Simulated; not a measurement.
**TiO2: deformation potentials from strained cells**

Aim: how do the band edges of TiO2 move and split under small strains? The cell was relaxed beforehand at this level; its volume lies 0.7 % under that of the starting entry.

Method: DFT PBEsol, scalar-relativistic, plane waves, PAW; PAW set soft_1.

## 1. Starting point

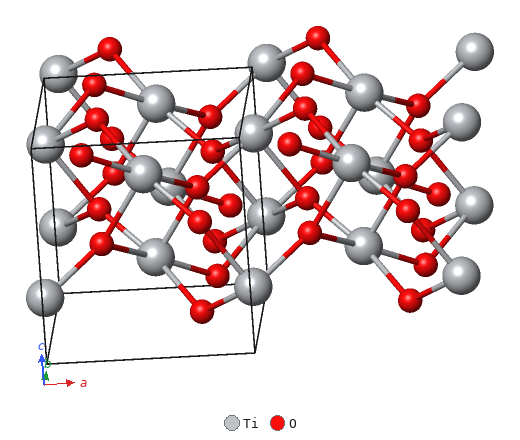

The starting structure, seen slightly off an axis (titanium light grey, oxygen red). 2×2×1 cells are drawn. Some periodic images of atoms are drawn too.

Coordinates:

```cif
data_structure
_symmetry_space_group_name_H-M 'P 1'
_symmetry_Int_Tables_number 1
_cell_length_a 4.5383
_cell_length_b 5.4949
_cell_length_c 4.8788
_cell_angle_alpha 90.000
_cell_angle_beta 90.000
_cell_angle_gamma 90.000
_cell_volume 121.67
loop_
_atom_site_label
_atom_site_type_symbol
_atom_site_fract_x
_atom_site_fract_y
_atom_site_fract_z
_atom_site_occupancy
Ti1 Ti 0.00000 0.17528 0.25000 1
Ti2 Ti 0.50000 0.32472 0.75000 1
Ti3 Ti 0.00000 0.82472 0.75000 1
Ti4 Ti 0.50000 0.67528 0.25000 1
O5 O 0.27164 0.38186 0.41881 1
O6 O 0.22836 0.11814 0.91881 1
O7 O 0.77164 0.11814 0.58119 1
O8 O 0.72836 0.38186 0.08119 1
O9 O 0.72836 0.61814 0.58119 1
O10 O 0.77164 0.88186 0.08119 1
O11 O 0.22836 0.88186 0.41881 1
O12 O 0.27164 0.61814 0.91881 1
```

## 2. Tighter thresholds

The runs that follow take small differences, which need a base closer to rest than an ordinary relaxation gives.

Contents of input.yaml:

```yaml
crystal:
  lattice:
    - [4.5382558208, 0.0, 0.0]
    - [0.0, 5.4949216628, 0.0]
    - [0.0, 0.0, 4.8788343286]
  atoms:
    - { symbol: Ti, position: [0.0, 0.175281728, 0.25] }
    - { symbol: Ti, position: [0.5, 0.324718272, 0.75] }
    - { symbol: Ti, position: [0.0, 0.824718272, 0.75] }
    - { symbol: Ti, position: [0.5, 0.675281728, 0.25] }
    - { symbol: O, position: [0.2716447878, 0.3818627628, 0.4188065773] }
    - { symbol: O, position: [0.2283552122, 0.1181372372, 0.9188065773] }
    - { symbol: O, position: [0.7716447878, 0.1181372372, 0.5811934227] }
    - { symbol: O, position: [0.7283552122, 0.3818627628, 0.0811934227] }
    - { symbol: O, position: [0.7283552122, 0.6181372372, 0.5811934227] }
    - { symbol: O, position: [0.7716447878, 0.8818627628, 0.0811934227] }
    - { symbol: O, position: [0.2283552122, 0.8818627628, 0.4188065773] }
    - { symbol: O, position: [0.2716447878, 0.6181372372, 0.9188065773] }
kpoints:
  mp_grid: { grid: [4, 4, 4] }
hamiltonian:
  xc: pbesol
  pseudopotentials: { kind: paw, paw: { folder: soft_1 }, xc_functional: pbe }
scf:
  occupations: { method: fixed }
output:
  forces: true
  stress: true
  eigenvalues: true
basis:
  ecutwfc: 600.0
relax:
  adjacent_minimum: "off"
  f_tol: 0.001
  max_steps: 60
  cell: { stress_tol: 0.01 }
```

On the command line:

```
$ dft run input.yaml --threads 4 --pin off --max-ram 10240MiB --backend cpu --events-out ev --progress --plain --runs-dir out
```

Numbers of over 12 decimals in the logs are rounded to 6 here.

Output:

```text
Engine: dft, aarch64-unknown-linux-gnu
Pseudopotentials: kind: paw
Pseudopotential: Ti, paw, valence charge 12, recommended cutoff 420 eV (normal), soft_1/Ti.paw
Pseudopotential: O, paw, valence charge 6, recommended cutoff 420 eV (normal), soft_1/O.paw
Functional definition: PBEsol
  exchange = pbesol_x
  correlation = pbesol_c
Crystal: 12 atoms, lattice volume = 121.665 Å³
[...]
- { symbol: O, position: [0.271585, 0.381841, 0.418814] }
    - { symbol: O, position: [0.228415, 0.118159, 0.918814] }
    - { symbol: O, position: [0.771585, 0.118159, 0.581186] }
    - { symbol: O, position: [0.728415, 0.381841, 0.081186] }
    - { symbol: O, position: [0.728415, 0.618159, 0.581186] }
    - { symbol: O, position: [0.771585, 0.881841, 0.081186] }
    - { symbol: O, position: [0.228415, 0.881841, 0.418814] }
    - { symbol: O, position: [0.271585, 0.618159, 0.918814] }
[key lines of the parts left out:]
SCF converged after 5 iterations
Free energy (F): -14399.379984 eV
Fermi energy:    8.945395 eV
P = ⅓ Tr σ = -0.0007 GPa (-0.007 kbar)
```

The job ended after 24 s (4 threads of Arm Neoverse V1, shared host; peak memory 0.75 GiB; 95 s of CPU time).

Little changed from the start: no atom moved by 0.005 Å and no cell edge by 0.1 %.

A gap read on the k-mesh alone can miss the band edges.

Numbers from this step:

| Item | Value |
| --- | --- |
| free energy | -14399.3800 eV |
| pressure | -6.64e-4 GPa |
| energy per atom | -1199.9483 eV |
| volume per atom | 10.14 Å³/atom |
| VBM k | 0, 0, 0 |
| CBM k | 0, 0, -0.5 |
| gap on the ground-state mesh | 2.661 eV |
| direct gap on the ground-state mesh | 2.720 eV |

## 3. Effective masses

The curvature is taken from levels at small steps around each extremum, in 13 directions and at two step lengths.

Contents of input.yaml:

```yaml
crystal:
  lattice:
    - [4.5383750995, 0.0, 0.0]
    - [0.0, 5.4950422406, 0.0]
    - [0.0, 0.0, 4.8788654811]
  atoms:
    - { symbol: Ti, position: [0.0, 0.1752364761, 0.25] }
    - { symbol: Ti, position: [0.5, 0.3247635239, 0.75] }
    - { symbol: Ti, position: [0.0, 0.8247635239, 0.75] }
    - { symbol: Ti, position: [0.5, 0.6752364761, 0.25] }
    - { symbol: O, position: [0.2715851896, 0.3818413948, 0.4188138052] }
    - { symbol: O, position: [0.2284148104, 0.1181586052, 0.9188138052] }
    - { symbol: O, position: [0.7715851896, 0.1181586052, 0.5811861948] }
    - { symbol: O, position: [0.7284148104, 0.3818413948, 0.0811861948] }
    - { symbol: O, position: [0.7284148104, 0.6181586052, 0.5811861948] }
    - { symbol: O, position: [0.7715851896, 0.8818413948, 0.0811861948] }
    - { symbol: O, position: [0.2284148104, 0.8818413948, 0.4188138052] }
    - { symbol: O, position: [0.2715851896, 0.6181586052, 0.9188138052] }
kpoints:
  mp_grid: { grid: [4, 4, 4] }
hamiltonian:
  xc: pbesol
  pseudopotentials: { kind: paw, paw: { folder: soft_1 }, xc_functional: pbe }
scf:
  occupations: { method: gaussian, width: 0.01 }
  n_extra_bands: 18
output:
  eigenvalues: true
  eigenstates:
    kpoints:
      - [0.0, 0.0, -0.5]
      - [0.005778439, 0.0, -0.5]
      - [0.0, 0.006996505, -0.5]
      - [0.0, 0.0, -0.493788036]
      - [0.004085973, 0.004947276, -0.5]
      - [0.004085973, -0.004947276, -0.5]
      - [0.004085973, 0.0, -0.495607478]
      - [0.004085973, 0.0, -0.504392522]
      [... 257 more points cut here ...]
basis:
  ecutwfc: 600.0
checkpoint:
  read: start.run
  write: ck
  compress: false
  write_wavefunctions: false
  write_every: 100000
```

Output:

```text
Warning: checkpoint.read: basis.xc_grid differs: saved 2, current 1 (points along each axis for each point of the dense box; where the key is left out runs that use forces, runs that use the stress, dielectric runs by a finite field, finite-displacement phonons, runs of phonons.displacement_patterns under a GGA or a meta-GGA, phonons by method: dfpt, dielectric runs by the response, runs on support functions, runs on [...]
[...]
--- Band table (eV; the first three rows and the last of 27) ---
  k-point 0: bands = [... 44 lower, 8.4175, 8.5388, 8.9302, 8.9454, 11.6654, 11.6714, 11.8132, 11.8366, ... 14 higher]
  k-point 1: bands = [... 44 lower, 8.1653, 8.6574, 8.7144, 8.8426, 11.7460, 11.8000, 11.8347, 11.8725, ... 14 higher]
  k-point 2: bands = [... 44 lower, 8.5090, 8.5090, 8.6495, 8.6495, 11.6059, 11.6059, 12.0507, 12.0507, ... 14 higher]
  k-point 26: bands = [... 44 lower, 8.1251, 8.1251, 8.1251, 8.1251, 12.0098, 12.0098, 12.0098, 12.0098, ... 14 higher]
[key lines of the parts left out:]
SCF converged after 2 iterations
Free energy (F): -14399.380002 eV
Fermi energy:    10.275636 eV
```

Elapsed: 49 s, on 4 threads; peak memory 1.7 GiB.

This step gave:

| Property | Result |
| --- | --- |
| gap | 2.660 eV |
| least direct gap at the extrema | 2.72 eV |

Principal masses from central differences at 0.008 and 0.03 1/Å; none where several bands meet, where no mass tensor could be fitted or where the gap at the point is too small for a parabola; none for the valence maximum, since another band lies close below it and the curvature changes within a few kT or between the two step lengths. Band extrema:

```csv
band,point,k1,k2,k3,valleys in the zone,degeneracy,E - E_VBM (eV),direct gap there (eV),m1 (m_e),m2 (m_e),m3 (m_e),DOS mass of one valley (m_e),conductivity mass (m_e),non-parabolicity (1/eV)
conduction,Z,0,0,-0.5,1,2,2.66,2.956,-,-,-,-,-,-
conduction,"(0,0.16,0.09)",0,0.1565,0.0942,4,1,2.699,2.74,1.28,2.23,3.99,2.25,2.02,-
conduction,"(0.41,-0.5,0.31)",0.4056,-0.5,0.3115,4,1,2.813,3.253,1.16,1.76,4.34,2.07,1.81,-
valence,Γ,0,0,0,1,1,0,2.72,-,-,-,-,-,-
valence,"(-0.5,0.17,0)",-0.5,0.1673,0,2,2,-0.2292,3.357,-,-,-,-,-,-
```

The refined gap is 2.660 eV, within a few meV of the value on the ground-state mesh.

## 4. Strained cell: uniform, +0.5 %

Uniform scaling of the cell gives the volume potentials and the stiffness against it.

The cell differs from the one that the last finished run ended in (a 4.538 → 4.561 Å, b 5.495 → 5.523 Å, c 4.879 → 4.903 Å).

input.yaml: that of step 3 with these lines changed.

```diff
@@ -2,5 +2,5 @@
   lattice:
-    - [4.5383750995, 0.0, 0.0]
-    - [0.0, 5.4950422406, 0.0]
-    - [0.0, 0.0, 4.8788654811]
+    - [4.561066975, 0.0, 0.0]
+    - [0.0, 5.5225174518, 0.0]
+    - [0.0, 0.0, 4.9032598085]
   atoms:
@@ -25,4 +25,6 @@
   occupations: { method: gaussian, width: 0.01 }
-  n_extra_bands: 18
+  n_extra_bands: 12
 output:
+  forces: true
+  stress: true
   eigenvalues: true
@@ -30,18 +32,15 @@
     kpoints:
-      - [0.0, 0.0, -0.5]
-      - [0.005778439, 0.0, -0.5]
-      - [0.0, 0.006996505, -0.5]
-      - [0.0, 0.0, -0.493788036]
-      - [0.004085973, 0.004947276, -0.5]
-      - [0.004085973, -0.004947276, -0.5]
-      - [0.004085973, 0.0, -0.495607478]
-      - [0.004085973, 0.0, -0.504392522]
-      [... 257 more points cut here ...]
+      - [0.0, 0.0, 0.5]
+      - [0.0, -0.156460619, -0.094205189]
+      - [0.0, -0.156460619, 0.094205189]
+      - [-0.405619937, 0.5, -0.311508444]
+      - [-0.405619937, 0.5, 0.311508444]
+      - [0.0, 0.0, 0.0]
+  write_potential: true
+  volumetric_format: npy
 basis:
   ecutwfc: 600.0
-checkpoint:
-  read: start.run
-  write: ck
-  compress: false
-  write_wavefunctions: false
-  write_every: 100000
+relax:
+  adjacent_minimum: "off"
+  f_tol: 0.002
+  max_steps: 30
```

Output:

```text
[...]
- { symbol: O, position: [0.272287, 0.380394, 0.418499] }
    - { symbol: O, position: [0.227713, 0.119606, 0.918499] }
    - { symbol: O, position: [0.772287, 0.119606, 0.581501] }
    - { symbol: O, position: [0.727713, 0.380394, 0.081501] }
    - { symbol: O, position: [0.727713, 0.619606, 0.581501] }
    - { symbol: O, position: [0.772287, 0.880394, 0.081501] }
    - { symbol: O, position: [0.227713, 0.880394, 0.418499] }
    - { symbol: O, position: [0.272287, 0.619606, 0.918499] }
[key lines of the parts left out:]
SCF converged after 2 iterations
Free energy (F): -14399.361134 eV
Fermi energy:    10.036509 eV
P = ⅓ Tr σ = -3.2540 GPa (-32.540 kbar)
```

Wall time 35 s (4 threads); peak memory 0.75 GiB; 2.3 min of CPU time.

Step by step:

| step | energy less that of the first step (eV) | largest force component (eV/Å) |
| --- | --- | --- |
| 1 | 0.0000 | 0.0604 |
| 2 | -0.0015 | 0.0335 |
| 3 | -0.0020 | 0.0160 |
| 4 | -0.0020 | 0.0082 |
| 5 | -0.0021 | 0.0010 |
| 6 | -0.0021 | 0.0010 |

The run keeps the 8 symmetry operations that it works with, so distortions that break them were not tested.

Final coordinates:

```xyz
12
Lattice="4.5611 0.0000 0.0000 0.0000 5.5225 0.0000 0.0000 0.0000 4.9033" Properties=species:S:1:pos:R:3 pbc="T T T"
Ti    0.0000    0.9682    1.2258
Ti    2.2805    1.7931    3.6774
Ti    0.0000    4.5543    3.6774
Ti    2.2805    3.7295    1.2258
O     1.2419    2.1007    2.0520
O     1.0386    0.6605    4.5036
O     3.5225    0.6605    2.8513
O     3.3191    2.1007    0.3996
O     3.3191    3.4218    2.8513
O     3.5225    4.8620    0.3996
O     1.0386    4.8620    2.0520
O     1.2419    3.4218    4.5036
```

From the run's Fermi level; bands 1 to 48 are filled. Levels at the listed points:

```
     k1       k2       k3  band 46 (eV)  band 47 (eV)  band 48 (eV)  band 49 (eV)  band 50 (eV)  band 51 (eV)
      0        0      0.5        -1.735        -1.601        -1.601         1.303         1.303         1.744
      0  -0.1565  -0.0942        -1.875        -1.384        -1.354         1.343         1.482         1.514
      0  -0.1565   0.0942        -1.875        -1.384        -1.354         1.343         1.482         1.514
-0.4056      0.5  -0.3115        -2.196        -1.972        -1.741          1.46         1.603         1.765
-0.4056      0.5   0.3115        -2.196        -1.972        -1.741          1.46         1.603         1.765
      0        0        0        -1.717        -1.316        -1.303         1.358         1.372         1.512
```

The pressure is -3.25 GPa.

From the first step to the last the energy fell by 0.002 eV, and the largest move was 0.009 Å (O10 and 7 other atoms alike).

## 5. Strained cell: uniform, -0.5 %

The opposite sign, so that central differences cancel the even orders.

The cell differs from the one that the last finished run ended in (a 4.561 → 4.516 Å, b 5.523 → 5.468 Å, c 4.903 → 4.854 Å).

input.yaml: that of step 4 with these lines changed.

```diff
@@ -2,5 +2,5 @@
   lattice:
-    - [4.561066975, 0.0, 0.0]
-    - [0.0, 5.5225174518, 0.0]
-    - [0.0, 0.0, 4.9032598085]
+    - [4.515683224, 0.0, 0.0]
+    - [0.0, 5.4675670294, 0.0]
+    - [0.0, 0.0, 4.8544711537]
   atoms:
```

Output:

```text
[...]
Crystal: 12 atoms, lattice volume = 119.856 Å³
Basis set: ecut = 600 eV, 4001 PW (Γ), exchange–correlation on 80×90×80 points (8 copies of the dense FFT grid, shifted against one another)
Bands: 60, of which v1, the nominal top of the filled ones, is band 48 counted from 1 (47 counted from 0)
Symmetry: 8 space group operations
[...]
- { symbol: O, position: [0.270781, 0.383347, 0.419191] }
    - { symbol: O, position: [0.229219, 0.116653, 0.919191] }
    - { symbol: O, position: [0.770781, 0.116653, 0.580809] }
    - { symbol: O, position: [0.729219, 0.383347, 0.080809] }
    - { symbol: O, position: [0.729219, 0.616653, 0.580809] }
    - { symbol: O, position: [0.770781, 0.883347, 0.080809] }
    - { symbol: O, position: [0.229219, 0.883347, 0.419191] }
    - { symbol: O, position: [0.270781, 0.616653, 0.919191] }
[key lines of the parts left out:]
SCF converged after 5 iterations
Free energy (F): -14399.360529 eV
Fermi energy:    10.526388 eV
P = ⅓ Tr σ = 3.4767 GPa (34.767 kbar)
```

Run time: 31 s. Hardware: 4 threads; peak memory 0.74 GiB.

Relaxation path:

```csv
step,energy less that of the first step (eV),largest force component (eV/Å)
1,0.0000,0.0625
2,-0.0015,0.0363
3,-0.0021,0.0115
4,-0.0021,0.0057
5,-0.0021,0.0002
```

Forces are held to the 8 operations that the run works with; a distortion that breaks them can't arise in this run.

The relaxed structure:

```
Ti O
1.0
     4.51568    0.00000    0.00000
     0.00000    5.46757    0.00000
     0.00000    0.00000    4.85447
Ti O
4 8
Direct
  0.00000 0.17534 0.25000
  0.50000 0.32466 0.75000
  0.00000 0.82466 0.75000
  0.50000 0.67534 0.25000
  0.27078 0.38335 0.41919
  0.22922 0.11665 0.91919
  0.77078 0.11665 0.58081
  0.72922 0.38335 0.08081
  0.72922 0.61665 0.58081
  0.77078 0.88335 0.08081
  0.22922 0.88335 0.41919
  0.27078 0.61665 0.91919
```

From the run's Fermi level; bands 1 to 48 are filled. Levels at the listed points:

```
     k1       k2       k3  band 46 (eV)  band 47 (eV)  band 48 (eV)  band 49 (eV)  band 50 (eV)  band 51 (eV)
      0        0      0.5        -1.805        -1.658        -1.658         1.353         1.353         1.801
      0  -0.1565  -0.0942        -1.925        -1.465        -1.395         1.389          1.54         1.569
      0  -0.1565   0.0942        -1.925        -1.465        -1.395         1.389          1.54         1.569
-0.4056      0.5  -0.3115        -2.263         -2.03        -1.806         1.502         1.615         1.805
-0.4056      0.5   0.3115        -2.263         -2.03        -1.806         1.502         1.615         1.805
      0        0        0        -1.762        -1.399        -1.353         1.413         1.418         1.548
```

The pressure is 3.48 GPa.

## 6. Strained cell: along x, +0.5 %

A stretch along x gives the potentials and stresses for that axis.

The cell differs from the one that the last finished run ended in (a 4.516 → 4.561 Å, b 5.468 → 5.495 Å, c 4.854 → 4.879 Å).

input.yaml: that of step 5 with these lines changed.

```diff
@@ -2,5 +2,5 @@
   lattice:
-    - [4.515683224, 0.0, 0.0]
-    - [0.0, 5.4675670294, 0.0]
-    - [0.0, 0.0, 4.8544711537]
+    - [4.561066975, 0.0, 0.0]
+    - [0.0, 5.4950422406, 0.0]
+    - [0.0, 0.0, 4.8788654811]
   atoms:
```

Output:

```text
[...]
Crystal: 12 atoms, lattice volume = 122.280 Å³
Basis set: ecut = 600 eV, 4097 PW (Γ), exchange–correlation on 80×90×80 points (8 copies of the dense FFT grid, shifted against one another)
Bands: 60, of which v1, the nominal top of the filled ones, is band 48 counted from 1 (47 counted from 0)
Symmetry: 8 space group operations
[...]
- { symbol: O, position: [0.272089, 0.381523, 0.418725] }
    - { symbol: O, position: [0.227911, 0.118477, 0.918725] }
    - { symbol: O, position: [0.772089, 0.118477, 0.581275] }
    - { symbol: O, position: [0.727911, 0.381523, 0.081275] }
    - { symbol: O, position: [0.727911, 0.618477, 0.581275] }
    - { symbol: O, position: [0.772089, 0.881523, 0.081275] }
    - { symbol: O, position: [0.227911, 0.881523, 0.418725] }
    - { symbol: O, position: [0.272089, 0.618477, 0.918725] }
[key lines of the parts left out:]
SCF converged after 3 iterations
Free energy (F): -14399.376851 eV
Fermi energy:    10.195735 eV
P = ⅓ Tr σ = -1.1265 GPa (-11.265 kbar)
```

Run time: 29 s. Hardware: 4 threads; peak memory 0.75 GiB; 1.9 min of CPU time.

No atom moved by 0.005 Å in the relaxation.

From the run's Fermi level; bands 1 to 48 are filled. Levels at the listed points:

```
     k1       k2       k3  band 46 (eV)  band 47 (eV)  band 48 (eV)  band 49 (eV)  band 50 (eV)  band 51 (eV)
      0        0      0.5        -1.759        -1.609        -1.609         1.321         1.321         1.767
      0  -0.1565  -0.0942        -1.883        -1.403        -1.379         1.361         1.508         1.532
      0  -0.1565   0.0942        -1.883        -1.403        -1.379         1.361         1.508         1.532
-0.4056      0.5  -0.3115        -2.222        -1.987        -1.767         1.478         1.609         1.787
-0.4056      0.5   0.3115        -2.222        -1.987        -1.767         1.478         1.609         1.787
      0        0        0        -1.726        -1.341        -1.321         1.375          1.39         1.528
```

## 7. Strained cell: along x, -0.5 %

The same strain reversed: the difference of the two runs gives the linear term.

The cell differs from the one that the last finished run ended in (a 4.561 → 4.516 Å).

input.yaml: that of step 6 with these lines changed.

```diff
@@ -2,3 +2,3 @@
   lattice:
-    - [4.561066975, 0.0, 0.0]
+    - [4.515683224, 0.0, 0.0]
     - [0.0, 5.4950422406, 0.0]
```

Output:

```text
[...]
Crystal: 12 atoms, lattice volume = 121.064 Å³
Basis set: ecut = 600 eV, 4045 PW (Γ), exchange–correlation on 80×90×80 points (8 copies of the dense FFT grid, shifted against one another)
Bands: 60, of which v1, the nominal top of the filled ones, is band 48 counted from 1 (47 counted from 0)
Symmetry: 8 space group operations
[...]
- { symbol: O, position: [0.271070, 0.382122, 0.418870] }
    - { symbol: O, position: [0.228930, 0.117878, 0.918870] }
    - { symbol: O, position: [0.771070, 0.117878, 0.581130] }
    - { symbol: O, position: [0.728930, 0.382122, 0.081130] }
    - { symbol: O, position: [0.728930, 0.617878, 0.581130] }
    - { symbol: O, position: [0.771070, 0.882122, 0.081130] }
    - { symbol: O, position: [0.228930, 0.882122, 0.418870] }
    - { symbol: O, position: [0.271070, 0.617878, 0.918870] }
[key lines of the parts left out:]
SCF converged after 3 iterations
Free energy (F): -14399.376848 eV
Fermi energy:    10.365725 eV
P = ⅓ Tr σ = 1.1531 GPa (11.531 kbar)
```

The job ended after 29 s (4 threads; peak memory 0.74 GiB; 1.9 min of CPU time).

Hardly anything moved in the relaxation; the energy changed by under 0.2 meV an atom.

From the run's Fermi level; bands 1 to 48 are filled. Levels at the listed points:

| k1 | k2 | k3 | band 46 (eV) | band 47 (eV) | band 48 (eV) | band 49 (eV) | band 50 (eV) | band 51 (eV) |
| --- | --- | --- | --- | --- | --- | --- | --- | --- |
| 0 | 0 | 0.5 | -1.784 | -1.653 | -1.653 | 1.329 | 1.329 | 1.772 |
| 0 | -0.1565 | -0.0942 | -1.919 | -1.447 | -1.373 | 1.368 | 1.509 | 1.546 |
| 0 | -0.1565 | 0.0942 | -1.919 | -1.447 | -1.373 | 1.368 | 1.509 | 1.546 |
| -0.4056 | 0.5 | -0.3115 | -2.239 | -2.019 | -1.782 | 1.478 | 1.604 | 1.779 |
| -0.4056 | 0.5 | 0.3115 | -2.239 | -2.019 | -1.782 | 1.478 | 1.604 | 1.779 |
| 0 | 0 | 0 | -1.755 | -1.379 | -1.329 | 1.391 | 1.395 | 1.537 |

[end of part 1 of 2]

[Launcher and loader lines and one remark on files are left out of these logs.]

[Logs are printed without paths, hosts, clocks, repeated set-up lines and the standing remarks that a program may print on its own settings, such as how far it seeks lower states.]

[Hosts, paths, dates, database ids (printed as entryN), source tags and the programs' standing remarks are cut or masked in the printed files.]
